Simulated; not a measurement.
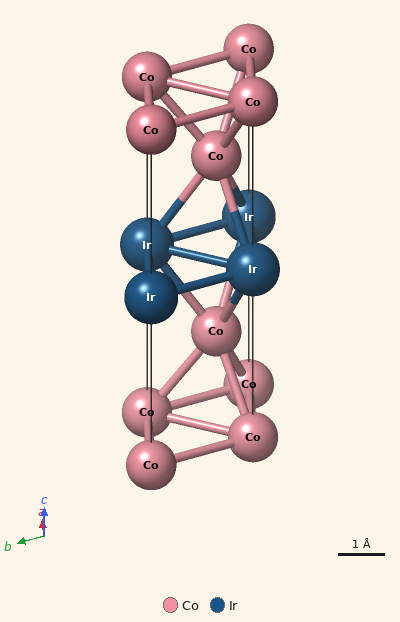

**Figure 1.** The structure as given in the input (ball-and-stick view of the cell of the calculation, seen at an oblique angle). Near neighbours in the crystal (not all of them lie inside the picture): Co has 12 Co at 2.45 to 2.61 Å; Co has 9 Co at 2.45 to 2.61 Å and 3 Ir at 2.61 Å; Ir has 6 Co at 2.61 Å and 6 Ir at 2.61 Å.

## Co3Ir: single-point calculation (part 1 of 2)

Co3Ir (P-6m2, 4 atoms in the cell), computed with DFT r2SCAN, scalar-relativistic, plane waves, PAW, spin-polarised.

The structure derives from a Materials Project entry. Figures and captions count atoms from 1; the log counts them from 0 in places.

**The input**
```yaml
crystal:
  lattice:
    - [2.608787612, 0.0, 0.0]
    - [-1.304393806, 2.2592763451, 0.0]
    - [0.0, 0.0, 8.12681345]
  atoms:
    - { symbol: Co, position: [0.0, 0.0, 0.0], spin: 3.0 }
    - { symbol: Co, position: [0.66666667, 0.33333333, 0.76162151], spin: 3.0 }
    - { symbol: Co, position: [0.66666667, 0.33333333, 0.23837849], spin: 3.0 }
    - { symbol: Ir, position: [0.0, 0.0, 0.5], spin: 1.0 }
basis:
  ecutwfc: 500
kpoints:
  mp_grid: { grid: [6, 6, 2] }
hamiltonian:
  xc: r2scan
scf:
  occupations: { method: gaussian, width: 0.1 }
  lower_state_search: "off"
output:
  forces: true
  stress: true
  eigenvalues: true
  populations: true
magnetization:
  spin_polarized: true
```

Hardware: 1 thread of Arm Neoverse N1, 16 GiB of memory available, shared host.

Launch command:
```bash
dft run input.yaml --threads 1 --pin off --max-ram 2560MiB --backend cpu --events-out ev --progress --plain --runs-dir out
```

**Output**
```
Engine: dft, aarch64-unknown-linux-gnu
Pseudopotentials: kind: paw
Pseudopotential: Co, paw, valence charge 17, recommended cutoff 500 eV (meta_gga), Co.paw
Pseudopotential: Ir, paw, valence charge 17, recommended cutoff 500 eV (meta_gga), Ir.paw
Functional definition: r2SCAN
  parameter k0 = 0.174
  parameter k1 = 0.065
  parameter a1 = 4.9479
  exchange = r2scan_x(k0 = k0, k1 = k1, a1 = a1)
  correlation = r2scan_c
Crystal: 4 atoms, lattice volume = 47.899 Å³
Basis set: ecut = 500 eV, 1241 PW (Γ), exchange–correlation on 80×80×240 points (64 copies of the dense FFT grid, shifted against one another)
Bands: 47, of which v1, the nominal top of the filled ones, is band 34 counted from 1 (33 counted from 0)
Symmetry: 12 space group operations
Space group: P-6m2 (ITA 187), of the structure as read, at distance tolerance 3.6e-5 Å
Magnetic group: BNS 187.209 (UNI 1439), of the structure as read, at distance tolerance 3.6e-5 Å
k-points: 14 of 72 (time reversal used)
Non-local potential: Co, projectors of the file, l = 0: 3, l = 1: 2, l = 2: 3, l = 3: 1
Non-local potential: Ir, projectors of the file, l = 0: 3, l = 1: 2, l = 2: 2, l = 3: 1
PAW form: soft (Blöchl's): semilocal exchange-correlation on the pseudo side does not see the compensation charge
PAW frozen core: Co, regenerated for the run's functional (the file was generated under x = pbe(κ = 0.804, μ = 0.2195149727645171), c = pbe(β = 0.06672455060314922))
PAW frozen core: Ir, regenerated for the run's functional (the file was generated under x = pbe(κ = 0.804, μ = 0.2195149727645171), c = pbe(β = 0.06672455060314922))
PAW one-centre angular grid: Co, 590 points (default); XC on 160 Gauss nodes
PAW one-centre angular grid: Ir, 590 points (default); XC on 160 Gauss nodes
Initial density: superposition of atomic densities (chi_scale 0.1, normalization cell)
Starting moments: Σ|m| = 10 μB on 4 of 4 sites
Initial wavefunctions: pseudopotential atomic-orbital guess
Functional: x = r2scan, c = r2scan; τ floored in thin density (d = 2e-4 eV/Å³)
SCF iter   1: F=-27333.687692 eV  HF=-27341.772180 eV  |F-HF|=8.08e0  |Δ(HF+E_count)|=         —  Δρ=9.40e-2 (↑8.08e-2 ↓9.40e-2)  dr2=1.02e1  dr2_τ=5.32e-1  dr2_m=2.86e0  M=6.068 μB ∫|m|=6.320 μB  β_m=0.30  ethr=3.10e-3  ⟨swp⟩=6.6  Hψ=4830  notcnv=0  defer=5
preconditioner: auto → Kerker (q_TF=auto, 2.892 Å⁻¹)  [metal: Δε(μ)=0.030 eV  Ē_g=11.074 eV  σ=0.100 eV  W_gap=0.16  n_scr=24 (ndim 8)  ℏωp=32.2 eV  f_vac=0.000  D(μ)=3.06/eV (n_scr^D=38)]
spin=Collinear: Kerker preconditioning applied to the charge; magnetization (m = ρ↑ − ρ↓) channel mixes plain (no charge-response kernel on spin).
SCF iter   2: F=-27342.238794 eV  HF=-27342.199413 eV  |F-HF|=3.94e-2  |Δ(HF+E_count)|=   4.27e-1  Δρ=5.44e-2 (↑5.44e-2 ↓4.12e-2)  dr2=9.76e-1  dr2_τ=8.08e-2  dr2_m=8.46e-1  M=6.452 μB ∫|m|=6.762 μB  β_m=0.30  ethr=3.10e-3  ⟨swp⟩=2.1  Hψ=1870  notcnv=0  defer=133  κ⁻¹=1.0e0(r=1)
SCF iter   3: F=-27341.639626 eV  HF=-27342.607311 eV  |F-HF|=9.68e-1  |Δ(HF+E_count)|=   4.08e-1  Δρ=4.14e-2 (↑3.57e-2 ↓4.14e-2)  dr2=1.51e0  dr2_τ=2.31e-2  dr2_m=5.04e-1  M=6.351 μB ∫|m|=6.761 μB  β_m=0.30  ethr=1.44e-3  ⟨swp⟩=2.1  Hψ=1705  notcnv=0  defer=133  κ⁻¹=1.3e-1(r=2)
SCF iter   4: F=-27342.733985 eV  HF=-27342.784585 eV  |F-HF|=5.06e-2  |Δ(HF+E_count)|=   1.77e-1  Δρ=2.70e-2 (↑2.70e-2 ↓2.64e-2)  dr2=3.54e-1  dr2_τ=1.46e-2  dr2_m=2.92e-1  M=6.177 μB ∫|m|=6.710 μB  β_m=0.30  ethr=1.44e-3  ⟨swp⟩=2.0  Hψ=1585  notcnv=0  defer=133  κ⁻¹=1.0e-2(r=3)
SCF iter   5: F=-27342.976218 eV  HF=-27342.906635 eV  |F-HF|=6.96e-2  |Δ(HF+E_count)|=   1.22e-1  Δρ=1.74e-2 (↑1.74e-2 ↓1.59e-2)  dr2=8.70e-2  dr2_τ=1.02e-2  dr2_m=1.08e-1  M=6.243 μB ∫|m|=6.858 μB  β_m=1.00  ethr=5.21e-4  ⟨swp⟩=2.0  Hψ=1596  notcnv=0  defer=141  κ⁻¹=1.4e-3(r=4)
SCF iter   6: F=-27342.898714 eV  HF=-27343.087341 eV  |F-HF|=1.89e-1  |Δ(HF+E_count)|=   1.81e-1  Δρ=9.55e-3 (↑5.94e-3 ↓9.55e-3)  dr2=2.08e-1  dr2_τ=3.67e-3  dr2_m=1.40e-2  M=5.889 μB ∫|m|=6.811 μB  β_m=0.30  ethr=1.28e-4  ⟨swp⟩=2.0  Hψ=2223  notcnv=0  defer=141  κ⁻¹=5.2e-4(r=5)
SCF iter   7: F=-27343.056058 eV  HF=-27343.081145 eV  |F-HF|=2.51e-2  |Δ(HF+E_count)|=   6.20e-3  Δρ=4.51e-3 (↑3.25e-3 ↓4.51e-3)  dr2=3.49e-2  dr2_τ=6.23e-4  dr2_m=4.23e-3  M=5.927 μB ∫|m|=6.855 μB  β_m=1.00  ethr=1.28e-4  ⟨swp⟩=1.9  Hψ=1526  notcnv=0  defer=141  κ⁻¹=2.7e-5(r=6)
SCF iter   8: F=-27343.085541 eV  HF=-27343.090695 eV  |F-HF|=5.15e-3  |Δ(HF+E_count)|=   9.55e-3  Δρ=2.67e-3 (↑2.67e-3 ↓2.29e-3)  dr2=4.85e-3  dr2_τ=9.35e-5  dr2_m=1.92e-3  M=5.926 μB ∫|m|=6.920 μB  β_m=1.00  ethr=5.13e-5  ⟨swp⟩=1.5  Hψ=1373  notcnv=0  defer=142  κ⁻¹=3.4e-6(r=7)
SCF iter   9: F=-27343.089425 eV  HF=-27343.089623 eV  |F-HF|=1.98e-4  |Δ(HF+E_count)|=   1.07e-3  Δρ=2.22e-3 (↑6.35e-4 ↓2.22e-3)  dr2=1.32e-3  dr2_τ=4.41e-5  dr2_m=7.21e-4  M=5.935 μB ∫|m|=6.944 μB  β_m=0.30  ethr=7.13e-6  ⟨swp⟩=2.2  Hψ=1834  notcnv=0  defer=142  κ⁻¹=9.3e-7(r=8)
SCF iter  10: F=-27343.090092 eV  HF=-27343.090120 eV  |F-HF|=2.84e-5  |Δ(HF+E_count)|=   4.97e-4  Δρ=7.77e-4 (↑5.34e-4 ↓7.77e-4)  dr2=8.79e-4  dr2_τ=3.11e-5  dr2_m=8.91e-5  M=5.920 μB ∫|m|=6.930 μB  β_m=0.30  ethr=1.94e-6  ⟨swp⟩=2.4  Hψ=1920  notcnv=0  defer=142  κ⁻¹=3.9e-6(r=8)
SCF iter  11: F=-27343.091028 eV  HF=-27343.090581 eV  |F-HF|=4.47e-4  |Δ(HF+E_count)|=   4.61e-4  Δρ=8.87e-4 (↑3.87e-4 ↓8.87e-4)  dr2=3.21e-4  dr2_τ=5.94e-6  dr2_m=1.00e-4  M=5.923 μB ∫|m|=6.931 μB  β_m=1.20  ethr=1.29e-6  ⟨swp⟩=1.3  Hψ=1361  notcnv=0  defer=142
Mixer restart at iter 11: flushing history
spin-set hold released at iteration 11 (site moments contracting): the magnetisation degrees of freedom join the quasi-Newton model from the next iteration; the mixer history was flushed
SCF iter  12: F=-27343.091585 eV  HF=-27343.090917 eV  |F-HF|=6.69e-4  |Δ(HF+E_count)|=   3.35e-4  Δρ=6.78e-4 (↑3.23e-4 ↓6.78e-4)  dr2=1.42e-4  dr2_τ=3.77e-6  dr2_m=4.02e-5  M=5.917 μB ∫|m|=6.929 μB  β_m=1.20  ethr=4.72e-7  ⟨swp⟩=2.0  Hψ=2218  notcnv=0  defer=142  κ⁻¹=1.0e0(r=1)
SCF iter  13: F=-27343.091814 eV  HF=-27343.091213 eV  |F-HF|=6.01e-4  |Δ(HF+E_count)|=   2.97e-4  Δρ=6.64e-4 (↑3.21e-4 ↓6.64e-4)  dr2=1.56e-4  dr2_τ=2.69e-6  dr2_m=3.44e-5  M=5.914 μB ∫|m|=6.925 μB  β_m=1.20  ethr=2.09e-7  ⟨swp⟩=1.6  Hψ=1494  notcnv=0  defer=142  κ⁻¹=3.7e-2(r=2)
SCF iter  14: F=-27343.091998 eV  HF=-27343.091503 eV  |F-HF|=4.95e-4  |Δ(HF+E_count)|=   2.90e-4  Δρ=6.62e-4 (↑3.33e-4 ↓6.62e-4)  dr2=1.72e-4  dr2_τ=2.38e-6  dr2_m=2.95e-5  M=5.911 μB ∫|m|=6.921 μB  β_m=1.20  ethr=2.09e-7  ⟨swp⟩=1.5  Hψ=1392  notcnv=0  defer=142  κ⁻¹=1.3e-3(r=3)
SCF iter  15: F=-27343.092112 eV  HF=-27343.091661 eV  |F-HF|=4.51e-4  |Δ(HF+E_count)|=   1.58e-4  Δρ=6.43e-4 (↑3.30e-4 ↓6.43e-4)  dr2=1.64e-4  dr2_τ=2.22e-6  dr2_m=2.63e-5  M=5.909 μB ∫|m|=6.919 μB  β_m=1.20  ethr=2.09e-7  ⟨swp⟩=1.0  Hψ=1299  notcnv=0  defer=142  κ⁻¹=3.0e-4(r=4)
SCF iter  16: F=-27343.092434 eV  HF=-27343.092128 eV  |F-HF|=3.07e-4  |Δ(HF+E_count)|=   4.67e-4  Δρ=5.64e-4 (↑3.05e-4 ↓5.64e-4)  dr2=1.24e-4  dr2_τ=1.72e-6  dr2_m=2.08e-5  M=5.903 μB ∫|m|=6.912 μB  β_m=1.20  ethr=2.09e-7  ⟨swp⟩=2.0  Hψ=1660  notcnv=0  defer=142  κ⁻¹=1.8e-4(r=5)
SCF iter  17: F=-27343.093070 eV  HF=-27343.093058 eV  |F-HF|=1.17e-5  |Δ(HF+E_count)|=   9.30e-4  Δρ=1.64e-4 (↑9.82e-5 ↓1.64e-4)  dr2=2.07e-5  dr2_τ=2.99e-7  dr2_m=1.66e-6  M=5.884 μB ∫|m|=6.890 μB  β_m=1.20  ethr=1.82e-7  ⟨swp⟩=2.3  Hψ=2275  notcnv=0  defer=142  κ⁻¹=1.0e-4(r=6)
SCF iter  18: F=-27343.093096 eV  HF=-27343.093092 eV  |F-HF|=4.21e-6  |Δ(HF+E_count)|=   3.43e-5  Δρ=9.38e-5 (↑5.86e-5 ↓9.38e-5)  dr2=9.70e-6  dr2_τ=1.17e-7  dr2_m=5.06e-7  M=5.880 μB ∫|m|=6.887 μB  β_m=1.20  ethr=3.04e-8  ⟨swp⟩=2.0  Hψ=1951  notcnv=0  defer=142  κ⁻¹=2.4e-5(r=7)
SCF iter  19: F=-27343.093114 eV  HF=-27343.093113 eV  |F-HF|=1.06e-6  |Δ(HF+E_count)|=   2.11e-5  Δρ=3.89e-5 (↑3.89e-5 ↓2.92e-5)  dr2=2.30e-6  dr2_τ=2.10e-8  dr2_m=8.81e-8  M=5.877 μB ∫|m|=6.883 μB  β_m=1.20  ethr=1.43e-8  ⟨swp⟩=2.0  Hψ=1905  notcnv=0  defer=142  κ⁻¹=2.1e-5(r=8)
SCF iter  20: F=-27343.093115 eV  HF=-27343.093118 eV  |F-HF|=2.33e-6  |Δ(HF+E_count)|=   4.29e-6  Δρ=8.70e-5 (↑2.44e-5 ↓8.70e-5)  dr2=4.93e-6  dr2_τ=2.55e-8  dr2_m=5.10e-7  M=5.875 μB ∫|m|=6.881 μB  β_m=1.20  ethr=3.38e-9  ⟨swp⟩=2.0  Hψ=2136  notcnv=0  defer=142  κ⁻¹=4.9e-5(r=8)
SCF iter  21: F=-27343.093115 eV  HF=-27343.093118 eV  |F-HF|=3.04e-6  |Δ(HF+E_count)|=   2.75e-7  Δρ=9.36e-5 (↑2.52e-5 ↓9.36e-5)  dr2=5.53e-6  dr2_τ=2.63e-8  dr2_m=5.85e-7  M=5.875 μB ∫|m|=6.881 μB  β_m=1.20  ethr=3.38e-9  ⟨swp⟩=1.0  Hψ=1174  notcnv=0  defer=142  κ⁻¹=2.4e-4(r=8)
SCF iter  22: F=-27343.093118 eV  HF=-27343.093118 eV  |F-HF|=1.83e-8  |Δ(HF+E_count)|=   5.74e-7  Δρ=1.75e-5 (↑9.91e-6 ↓1.75e-5)  dr2=1.08e-7  dr2_τ=1.99e-9  dr2_m=3.63e-8  M=5.875 μB ∫|m|=6.881 μB  β_m=1.20  ethr=3.38e-9  ⟨swp⟩=2.0  Hψ=1759  notcnv=0  defer=142  κ⁻¹=8.3e-5(r=8)
SCF iter  23: F=-27343.093118 eV  HF=-27343.093118 eV  |F-HF|=1.37e-8  |Δ(HF+E_count)|=   1.35e-7  Δρ=1.38e-5 (↑4.25e-6 ↓1.38e-5)  dr2=1.32e-7  dr2_τ=6.70e-10  dr2_m=1.93e-8  M=5.875 μB ∫|m|=6.881 μB  β_m=1.20  ethr=1.47e-10  ⟨swp⟩=10.2  Hψ=6025  notcnv=0  κ⁻¹=6.3e-5(r=8)
SCF iter  24: F=-27343.093118 eV  HF=-27343.093118 eV  |F-HF|=2.44e-8  |Δ(HF+E_count)|=   1.27e-7  Δρ=4.38e-6 (↑2.51e-6 ↓4.38e-6)  dr2=1.53e-8  dr2_τ=1.46e-10  dr2_m=2.90e-9  M=5.875 μB ∫|m|=6.881 μB  β_m=1.20  ethr=1.47e-10  ⟨swp⟩=2.1  Hψ=4130  notcnv=0  κ⁻¹=1.7e-5(r=8)
SCF iter  25: F=-27343.093119 eV  HF=-27343.093119 eV  |F-HF|=2.98e-9  |Δ(HF+E_count)|=   7.17e-8  Δρ=4.26e-6 (↑1.77e-6 ↓4.26e-6)  dr2=1.42e-8  dr2_τ=6.34e-11  dr2_m=1.26e-9  M=5.875 μB ∫|m|=6.881 μB  ethr=2.25e-11  ⟨swp⟩=4.1  Hψ=3655  notcnv=0
SCF 1 converged in 25 iterations: F = -27343.093119 eV  dr2 = 1.42e-8
  greatest PAW one-centre occupation: 1.004 electrons in one spin orbital (limit 2), on the Co atom at site 2 (counted from 0), in its partial waves of l = 1
```

Cost: the r2SCAN single point behind this (4 atoms in its input) took 66 s of wall time on one thread of Arm Neoverse N1. The machine was shared with other jobs. The program was a development build.
